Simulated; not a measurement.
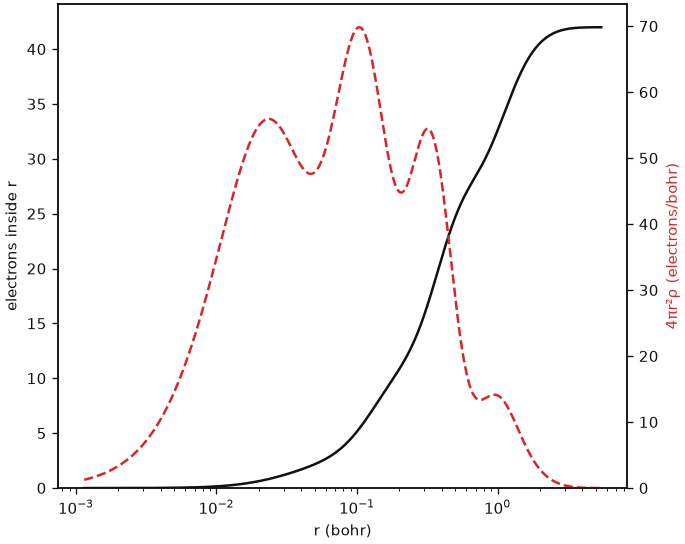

Ru²⁺ (Z = 44, 42 electrons) in the configuration [Kr] 4d6 (high spin). The calculation used the in-house radial solver at this level: scalar-relativistic Kohn-Sham, exchange-only B88, spin-polarised, spherical densities, point nucleus.

```
Z 44
configuration [Kr] 4d6
relativity scalar-relativistic
functional b88,
spin polarised
nucleus point
c 137.035999084
```

The run was one of a batch (task.json lists them), launched with:
```bash
python run_ks.py task.json out
```

The plot shows the number of electrons inside radius r (solid) and the radial density 4πr²ρ (dashed).

> Read the plot.

The count levels off at 42 electrons. Half of them lie within 0.401 bohr, 90 % within 1.46 bohr and 99 % within 2.64 bohr. The radial density has minima at 0.0468, 0.206 and 0.752 bohr, where the count stands at 2.0, 11.1 and 29.2; these part the shells that the density resolves.

The run behind this took 0.2 s (wall time) on one thread of AMD EPYC 7R43. The host was shared, so the time is rough.
